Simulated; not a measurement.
**CuSbS2 (Chalcostibite): how G0W0 depends on its starting point**

Aim: G0W0 for CuSbS2 (Chalcostibite) on several starting functionals, at one mesh, band count and screening cutoff.

Program: an electronic-structure code. Level of theory: G0W0 on several functionals, plane waves, PAW. Results are calculated unless marked as measured.

In doubt: one-shot GW on d or f shells is unsure, so the values of those runs are not to be relied on.

## 1. The starting structure

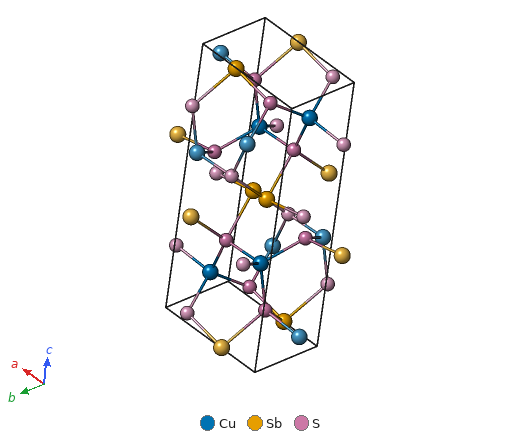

The cell as given, from a free direction (copper blue, antimony orange, sulfur pink). Some periodic images of atoms are drawn too.

The cell and positions come from the Crystallography Open Database and are kept as given unless a step says otherwise. Spin-orbit coupling is left out unless a step names it.

## 2. G0W0 on LDA

G0W0 replaces the xc potential by the self-energy, built once from these orbitals. Only a window of levels is corrected, while the sums run over the empty bands that the input names. This step takes PAW set soft_1 files.

This step: G0W0 on LDA, plane waves, PAW; PAW set soft_1.

input.yaml reads:

```yaml
crystal:
  lattice:
    - [6.016, 0.0, 0.0]
    - [0.0, 3.7968, 0.0]
    - [0.0, 0.0, 14.499]
  atoms:
    - { symbol: Cu, position: [0.7463, 0.75, 0.1721] }
    - { symbol: Cu, position: [0.7537, 0.25, 0.6721] }
    - { symbol: Cu, position: [0.2463, 0.75, 0.3279] }
    - { symbol: Cu, position: [0.2537, 0.25, 0.8279] }
    - { symbol: Sb, position: [0.2245, 0.25, 0.0636] }
    - { symbol: Sb, position: [0.2755, 0.75, 0.5636] }
    - { symbol: Sb, position: [0.7245, 0.25, 0.4364] }
    - { symbol: Sb, position: [0.7755, 0.75, 0.9364] }
    - { symbol: S, position: [0.624, 0.25, 0.096] }
    - { symbol: S, position: [0.876, 0.75, 0.596] }
    - { symbol: S, position: [0.124, 0.25, 0.404] }
    - { symbol: S, position: [0.376, 0.75, 0.904] }
    - { symbol: S, position: [0.131, 0.75, 0.1787] }
    - { symbol: S, position: [0.369, 0.25, 0.6787] }
    - { symbol: S, position: [0.631, 0.75, 0.3213] }
    - { symbol: S, position: [0.869, 0.25, 0.8213] }
kpoints:
  mp_grid: { grid: [2, 4, 2] }
hamiltonian:
  xc: lda
  pseudopotentials: { kind: paw, paw: { folder: soft_1 }, xc_functional: pbe }
scf:
  occupations: { method: fixed }
gw:
  n_empty_bands: 988
  ecut_chi: 120.0
  qp_bands: [v4, c4]
  qp_kpoints: band_edges
  screening: { model: contour_deformation }
```

Launch:

```console
dft run input.yaml --threads 3 --pin off --max-ram 92160MiB --backend cuda --events-out ev --progress --plain --runs-dir out --devices 1 --max-vram 13GiB
```

Numbers of over 12 decimals in the logs are rounded to 6 here.

What it wrote:

```text
GPUs: using 1 of 1 available (devices: 1).
Engine: dft, x86_64-unknown-linux-gnu
Pseudopotentials: kind: paw
Pseudopotential: Cu, paw, valence charge 19, recommended cutoff 420 eV (normal), soft_1/Cu.paw
Pseudopotential: Sb, paw, valence charge 15, recommended cutoff 420 eV (normal), soft_1/Sb.paw
Pseudopotential: S, paw, valence charge 6, recommended cutoff 420 eV (normal), soft_1/S.paw
Functional definition: SPW92
  exchange = slater_x
  correlation = pw_c
device memory: the entry about to start is reckoned to put 5.0 GiB on a device that reports 36.7 GiB free (of which the cap on the GPU budget leaves the run 13.0 GiB)
GPU FFT provider: cuFFT
GPU libraries: cuBLAS 13.8.2, cuFFT 12.4.0, cuSOLVER 12.3.4
Crystal: 16 atoms, lattice volume = 331.180 Å³
Basis set: ecut = 420 eV, 6481 PW (Γ)
Bands: 111, of which v1, the nominal top of the filled ones, is band 92 counted from 1 (91 counted from 0)
Symmetry: 8 space group operations
Space group: Pnma (ITA 62), of the structure as read, at distance tolerance 6.9e-5 Å
k-points: 12 of 16
Non-local potential: Cu, projectors of the file, l = 0: 3, l = 1: 2, l = 2: 3, l = 3: 1
Non-local potential: Sb, projectors of the file, l = 0: 2, l = 1: 2, l = 2: 2, l = 3: 1
Non-local potential: S, projectors of the file, l = 0: 2, l = 1: 2, l = 2: 1
PAW form: soft (Blöchl's): semilocal exchange-correlation on the pseudo side does not see the compensation charge
PAW frozen core: Cu, regenerated for the run's functional, and the local potential with it (the file was generated under x = pbe(κ = 0.804, μ = 0.219515), c = pbe(β = 0.066725))
PAW frozen core: Sb, regenerated for the run's functional, and the local potential with it (the file was generated under x = pbe(κ = 0.804, μ = 0.219515), c = pbe(β = 0.066725))
PAW frozen core: S, regenerated for the run's functional, and the local potential with it (the file was generated under x = pbe(κ = 0.804, μ = 0.219515), c = pbe(β = 0.066725))
PAW one-centre angular grid: Cu, 590 points (default); XC on 64 Gauss nodes
PAW one-centre angular grid: Sb, 590 points (default); XC on 64 Gauss nodes
PAW one-centre angular grid: S, 110 points (default); XC on 64 Gauss nodes
Initial density: superposition of atomic densities (chi_scale 0.1, normalization cell, long waves kept (reshape's long-wave potential 0.02 eV rms))
Initial wavefunctions: pseudopotential atomic-orbital guess
GPU buffer pool allocated for 121500 grid points (all kernels)
GPU transforms: local potential and band sums: pruned to the plane-wave sphere, on 45×25×100
Functional: x = slater, c = lda
SCF iter   1: F=—  HF=-58528.195436 eV  |F-HF|=—  |Δ(HF+E_count)|=         —  Δρ=3.14e-2  dr2=4.95e0  ethr=3.10e-3  ⟨swp⟩=5.1  Hψ=4514  notcnv=0  defer=193
preconditioner: auto → Resta (q_TF=auto, 2.474 Å⁻¹)  ε∞=7.6  [insulator: Δε(μ)=1.128 eV  Ē_g=8.421 eV  n_scr=92 (ndim 8)  ℏωp=21.6 eV  f_vac=0.012  ε∞_Penn≈7.6]
SCF iter   2: F=—  HF=-58527.323341 eV  |F-HF|=—  |Δ(HF+E_count)|=   8.72e-1  Δρ=1.71e-2  dr2=1.25e0  ethr=2.69e-3  ⟨swp⟩=2.0  Hψ=1569  notcnv=0  defer=195
SCF iter   3: F=—  HF=-58527.279035 eV  |F-HF|=—  |Δ(HF+E_count)|=   4.43e-2  Δρ=2.54e-2  dr2=1.37e0  ethr=6.80e-4  ⟨swp⟩=3.2  Hψ=1951  notcnv=0  defer=199
SCF iter   4: F=—  HF=-58527.162476 eV  |F-HF|=—  |Δ(HF+E_count)|=   1.17e-1  Δρ=1.38e-2  dr2=3.98e-1  ethr=6.80e-4  ⟨swp⟩=2.0  Hψ=2636  notcnv=0  defer=194
SCF iter   5: F=—  HF=-58527.088588 eV  |F-HF|=—  |Δ(HF+E_count)|=   7.39e-2  Δρ=6.35e-3  dr2=8.88e-2  ethr=2.16e-4  ⟨swp⟩=2.0  Hψ=1482  notcnv=0  defer=199
SCF iter   6: F=—  HF=-58527.076091 eV  |F-HF|=—  |Δ(HF+E_count)|=   1.25e-2  Δρ=2.20e-3  dr2=1.20e-2  ethr=4.82e-5  ⟨swp⟩=2.0  Hψ=1482  notcnv=0  defer=199
SCF iter   7: F=—  HF=-58527.074589 eV  |F-HF|=—  |Δ(HF+E_count)|=   1.50e-3  Δρ=1.79e-4  dr2=1.37e-4  ethr=6.54e-6  ⟨swp⟩=2.0  Hψ=1566  notcnv=0  defer=200
SCF iter   8: F=—  HF=-58527.074595 eV  |F-HF|=—  |Δ(HF+E_count)|=   5.74e-6  Δρ=1.27e-4  dr2=4.79e-5  ethr=7.43e-8  ⟨swp⟩=2.7  Hψ=1914  notcnv=0  defer=165
SCF iter   9: F=—  HF=-58527.074590 eV  |F-HF|=—  |Δ(HF+E_count)|=   4.91e-6  Δρ=1.92e-5  dr2=1.92e-6  ethr=2.60e-8  ⟨swp⟩=2.0  Hψ=1770  notcnv=0  defer=162
SCF iter  10: F=—  HF=-58527.074590 eV  |F-HF|=—  |Δ(HF+E_count)|=   2.22e-8  Δρ=7.65e-6  dr2=2.05e-7  ethr=1.04e-9  ⟨swp⟩=2.0  Hψ=1811  notcnv=0  defer=162
SCF iter  11: F=-58527.074590 eV  HF=-58527.074590 eV  |F-HF|=2.33e-9  |Δ(HF+E_count)|=   1.53e-8  Δρ=1.82e-6  dr2=1.33e-8  ethr=5.43e-11  ⟨swp⟩=13.3  Hψ=6144  notcnv=0
SCF 1 converged in 11 iterations: F = -58527.074590 eV  dr2 = 1.33e-8
  greatest PAW one-centre occupation: 1.000 electrons in one spin orbital (limit 2), on the Cu atom at site 3 (counted from 0), in its partial waves of l = 0
device memory: the entry about to start is reckoned to put 5.9 GiB (of the 6.1 GiB reckoned in all, the device holds 0.2 GiB already) on a device that reports 36.5 GiB free (of which the cap on the GPU budget leaves the run 12.8 GiB)
NSCF: frozen V_eff on 12 k-points
the band table was solved once the SCF had ended and its energy, with any forces and stress, was formed, with the checks that follow a solve (5374 applications of the Hamiltonian). They found nothing against the state; the energy, forces and stress were not computed again (output.eigenvalues in the input reference)
device memory: the entry about to start is reckoned to put 10.3 GiB on a device that reports 36.7 GiB free (of which the cap on the GPU budget leaves the run 13.0 GiB)
NSCF: frozen V_eff on 12 k-points
G₀W₀ screening: q 1/12
[... further progress lines ...]
SCF converged after 11 iterations
Free energy (F): -58527.074590 eV
Harris-Foulkes:  -58527.074590 eV  (|F-HF|=2.33e-9)
Internal energy: -58527.074590 eV  (E = F + TS)
E sigma→0 (E₀):  -58527.074590 eV
Fermi energy:    8.604307 eV
--- Per-component energies (eV) ---
  E_band       = -2672.114419
  E_kinetic    = 2543.254384
  E_local      = -32196.889629  (includes V_loc(G=0)·N_el)
  E_nonlocal   = 5448.614724
  E_hartree    = 13703.092700
  E_xc         = -1373.341746
  E_vxc        = -1382.721321  (∫ρ·V_xc dr)
  E_paw        = -29177.998386  (= ΣΔE_a)
  E_vpaw       = -4490.570911  (= ΣTr[D̂ρ^β])
  E_aug_tail   = 0.003852  (compensation charges beyond the density's cutoff)
  E_ewald      = -17479.069958
  E_core_change = 5.259468  (= ΣΔE_core)
  E_smearing   = -0.000000  (= −TS)
  E_closure    = -0.000000  (closes the sum)
  Σ components = -58527.074590   (vs F -58527.074590, Δ=0.00e0)
--- Band table (eV; the first three rows and the last of 12) ---
  k-point 0: bands = [... 88 lower, 8.4284, 8.4798, 8.4997, 8.6043, 9.5728, 9.8448, 9.9249, 10.2197, ... 15 higher]
  k-point 1: bands = [... 88 lower, 8.5252, 8.5252, 8.5672, 8.5672, 9.7027, 9.7027, 10.0594, 10.0594, ... 15 higher]
  k-point 2: bands = [... 88 lower, 7.9220, 8.0256, 8.0653, 8.3735, 9.9383, 10.1796, 10.6348, 10.8946, ... 15 higher]
  k-point 11: bands = [... 88 lower, 7.8144, 7.8144, 7.8144, 7.8144, 9.4138, 9.4138, 9.4138, 9.4138, ... 15 higher]
--- G₀W₀: contour deformation, 8 samples at zero and on the imaginary axis and 1 off it, 16 q-points, 988 empty bands' worth ---
  eigenvalues of the whole cell's RPA ε∞ on this k-mesh (on a slab, of 1 + 4πα/V) = 11.3521, 14.4674, 18.0085; static W/v taken at q = 0 is 0.071590
  gw.qp_kpoints: band_edges: 12 of 12 stored k-points solved, in 1 pass; an edge of the gap read off the rows below is read off those points alone
    ik  band        ε_KS         Σx   Σc(E_QP)       V_xc       Z   E_QP_lin       E_QP  E_QP is
     0    89      8.4284   -32.0143     4.7733   -27.1827  0.6852     8.3701     8.3702  root
     0    90      8.4798   -27.9109     3.7074   -24.1369  0.6997     8.4131     8.4133  root
     0    91      8.4997   -31.2885     4.7447   -26.4603  0.6889     8.4160     8.4162  root
     0    92      8.6043   -31.3936     4.4399   -26.9024  0.6927     8.5529     8.5530  root
     0    93      9.5728   -10.5450    -3.5057   -14.3761  0.7570     9.9005     9.8981  root
     0    94      9.8448   -11.1353    -3.4043   -14.8632  0.7524    10.1711    10.1683  root
     0    95      9.9249   -10.2360    -3.8289   -14.4174  0.7470    10.2822    10.2774  root
     0    96     10.2197   -10.0709    -3.8970   -14.3171  0.7375    10.5688    10.5689  root
     1    89      8.5252   -31.8482     4.8149   -26.9511  0.6881     8.4428     8.4430  root
     1    90      8.5252   -31.8482     4.8149   -26.9511  0.6881     8.4428     8.4430  root
     1    91      8.5672   -28.9276     3.8320   -25.0410  0.6985     8.5125     8.5126  root
     1    92      8.5672   -28.9276     3.8320   -25.0410  0.6985     8.5125     8.5126  root
     1    93      9.7027   -10.4835    -3.6200   -14.4433  0.7542    10.0455    10.0426  root
     1    94      9.7027   -10.4835    -3.6200   -14.4433  0.7542    10.0455    10.0426  root
     1    95     10.0594   -10.3413    -3.7231   -14.4019  0.7462    10.3993    10.3968  root
     1    96     10.0594   -10.3413    -3.7231   -14.4019  0.7462    10.3993    10.3968  root
     2    89      7.9220   -29.4636     4.3817   -25.0137  0.6839     7.8537     7.8539  root
     2    90      8.0256   -31.1885     4.9776   -26.1265  0.6769     7.9409     7.9412  root
     2    91      8.0653   -30.7739     4.6128   -26.0968  0.6826     8.0009     8.0011  root
     2    92      8.3735   -31.1625     4.4144   -26.7037  0.6904     8.3291     8.3292  root
     2    93      9.9383   -11.2490    -3.4383   -15.0469  0.7522    10.3009    10.2979  root
     2    94     10.1796   -11.7192    -3.3534   -15.4097  0.7488    10.5195    10.5167  root
     2    95     10.6348   -11.4711    -3.6863   -15.4921  0.7304    10.9731    10.9695  root
     2    96     10.8946   -11.7021    -3.8313   -15.9291  0.7326    11.2955    11.2903  root
[...]
11    89      7.8144   -33.2963     5.5948   -27.6472  0.6617     7.7601     7.7603  root
    11    90      7.8144   -33.2963     5.5948   -27.6472  0.6617     7.7601     7.7603  root
    11    91      7.8144   -33.2963     5.5948   -27.6472  0.6617     7.7601     7.7603  root
    11    92      7.8144   -33.2963     5.5948   -27.6472  0.6617     7.7601     7.7603  root
    11    93      9.4138   -11.8341    -3.2020   -15.3673  0.7529     9.7472     9.7450  root
    11    94      9.4138   -11.8341    -3.2020   -15.3673  0.7529     9.7472     9.7450  root
    11    95      9.4138   -11.8341    -3.2020   -15.3673  0.7529     9.7472     9.7450  root
    11    96      9.4138   -11.8341    -3.2020   -15.3673  0.7529     9.7472     9.7450  root
```

The job ended after 93 s (1 × NVIDIA H100 80GB HBM3 (shared by 6 runs) with 3 threads of AMD EPYC 7R13 (Zen 3), shared host; peak memory 4.7 GiB; 2.6 min of CPU time).

This step gave:

```yaml
bands_summed: 1080
rpa_eps_infinity_on_this_mesh_eigenvalues: 11.35, 14.47, 18.01
plane_waves_in_the_screening_matrix: 1021
q_points_in_the_mesh: 16
g0w0_gap_on_the_mesh: 1.192 eV
k_of_the_valence_top: 0, 0, 0
k_of_the_conduction_bottom: -0.5, -0.5, -0.5
starting_gap_on_the_mesh: 0.8095 eV
z_at_the_valence_top: 0.6927
z_at_the_conduction_bottom: 0.7529
least_direct_g0w0_gap_on_the_computed_points: 1.345 eV
```

The gap on the mesh goes from 0.81 eV to 1.19 eV, a correction of +0.38 eV. Between the two edge states, bare exchange in place of the xc potential would open the gap by 8.02 eV, and correlation takes back 7.64 eV.

## 3. G0W0 on r2SCAN

The same correction from a different start measures what one shot leaves open.

This step: G0W0 on r2SCAN, plane waves, PAW; PAW set soft_1.

Edit input.yaml of step 2 so:

```diff
@@ -25,4 +25,4 @@
 hamiltonian:
-  xc: lda
-  pseudopotentials: { kind: paw, paw: { folder: soft_1 }, xc_functional: pbe }
+  xc: r2scan
+  pseudopotentials: { kind: paw, paw: { folder: soft_1 } }
 scf:
```

What it wrote:

```text
GPUs: using 1 of 1 available (devices: 1).
[...]
GPU FFT provider: cuFFT
GPU libraries: cuBLAS 13.8.2, cuFFT 12.4.0, cuSOLVER 12.3.4
Crystal: 16 atoms, lattice volume = 331.180 Å³
Basis set: ecut = 500 eV, 8353 PW (Γ), exchange–correlation on 180×120×432 points (64 copies of the dense FFT grid, shifted against one another)
Bands: 111, of which v1, the nominal top of the filled ones, is band 92 counted from 1 (91 counted from 0)
Symmetry: 8 space group operations
[...]
k-points: 12 of 16
[...]
GPU buffer pool allocated for 145800 grid points (all kernels)
GPU transforms: local potential: pruned to the plane-wave sphere, on 45×27×108; band sums: pruned to the plane-wave sphere, on 45×30×108
[...]
SCF iter   1: F=—  HF=-59773.980346 eV  |F-HF|=—  |Δ(HF+E_count)|=         —  Δρ=3.60e-2  dr2=7.26e0  dr2_τ=9.88e-2  ethr=3.10e-3  ⟨swp⟩=5.0  Hψ=4502  notcnv=0  defer=183
[...]
SCF iter  11: F=-59773.395122 eV  HF=-59773.395122 eV  |F-HF|=1.06e-8  |Δ(HF+E_count)|=   3.19e-8  Δρ=3.03e-6  dr2=2.70e-8  dr2_τ=5.02e-10  ethr=5.43e-11  ⟨swp⟩=13.8  Hψ=6381  notcnv=0
SCF 1 converged in 11 iterations: F = -59773.395122 eV  dr2 = 2.70e-8
[...]
NSCF: frozen V_eff on 12 k-points
[...]
G₀W₀ screening: q 1/12
[... further progress lines ...]
SCF converged after 11 iterations
Free energy (F): -59773.395122 eV
[...]
Internal energy: -59773.395122 eV  (E = F + TS)
E sigma→0 (E₀):  -59773.395122 eV
Fermi energy:    8.824057 eV
[...]
--- Band table (eV; the first three rows and the last of 12) ---
  k-point 0: bands = [... 88 lower, 8.6369, 8.7131, 8.7178, 8.8241, 10.0365, 10.3217, 10.3756, 10.6838, ... 15 higher]
  k-point 1: bands = [... 88 lower, 8.7355, 8.7355, 8.7873, 8.7873, 10.1680, 10.1680, 10.5273, 10.5273, ... 15 higher]
  k-point 2: bands = [... 88 lower, 8.1485, 8.2593, 8.2841, 8.6010, 10.4007, 10.6196, 11.0121, 11.3470, ... 15 higher]
  k-point 11: bands = [... 88 lower, 8.0520, 8.0520, 8.0520, 8.0520, 9.8929, 9.8929, 9.8929, 9.8929, ... 15 higher]
[...]
0    89      8.6369   -33.6569     5.1579   -28.5423  0.6884     8.6801     8.6802  root
     0    90      8.7131   -32.8240     5.0952   -27.7300  0.6926     8.7143     8.7143  root
     0    91      8.7178   -29.7363     4.1972   -25.4985  0.7035     8.6771     8.6772  root
     0    92      8.8241   -32.8329     4.8109   -28.0425  0.6971     8.8445     8.8445  root
     0    93     10.0365    -9.8627    -3.5674   -13.4830  0.7712    10.0895    10.0894  root
     0    94     10.3217   -10.5790    -3.4464   -14.0972  0.7663    10.3936    10.3935  root
     0    95     10.3756    -9.9066    -3.7670   -13.7649  0.7623    10.4670    10.4667  root
     0    96     10.6838    -9.8296    -3.8071   -13.7413  0.7578    10.7887    10.7884  root
[...]
11    93      9.8929   -11.5751    -3.1772   -14.8424  0.7652     9.9831     9.9829  root
    11    94      9.8929   -11.5751    -3.1772   -14.8424  0.7652     9.9831     9.9829  root
    11    95      9.8929   -11.5751    -3.1772   -14.8424  0.7652     9.9831     9.9829  root
    11    96      9.8929   -11.5751    -3.1772   -14.8424  0.7652     9.9831     9.9829  root
```

Run time: 2.8 min. Hardware: 1 × NVIDIA H100 80GB HBM3 (shared by 6 runs) with 3 threads; peak memory 5.4 GiB; 4.6 min of CPU time.

Numbers from this step:

```
bands summed                                 : 1080
RPA ε∞ on this mesh (eigenvalues)            : 9.519, 11.81, 13.65
plane waves in the screening matrix          : 1021
q-points in the mesh                         : 16
G0W0 gap on the mesh                         : 1.138 eV
k of the valence top                         : 0, 0, 0
k of the conduction bottom                   : -0.5, -0.5, -0.5
starting gap on the mesh                     : 1.069 eV
Z at the valence top                         : 0.6971
Z at the conduction bottom                   : 0.7652
least direct G0W0 gap on the computed points : 1.245 eV
```

Against the run with 2×4×2 mesh, 988 empty bands, screening to 120 eV, PAW set soft_1 files on LDA, the gap moves by −0.05 eV, while the start moved by +0.26 eV.

[end of part 1 of 2]

[Paths, hosts, dates, memory and timing lines, banners, echoed tables and standing remarks are left out of the program output.]

[Logs are printed without paths, hosts, clocks, repeated set-up lines and the standing remarks that a program may print on its own settings, such as how far it seeks lower states.]

[Runs of the session that timed out or met a known fault of the program may be left out.]

[Cells called generated may have been cut or substituted from an entry of the Crystallography Open Database or the Materials Project.]

[Hosts, paths, dates, database ids (printed as entryN), source tags and the programs' standing remarks are cut or masked in the printed files.]
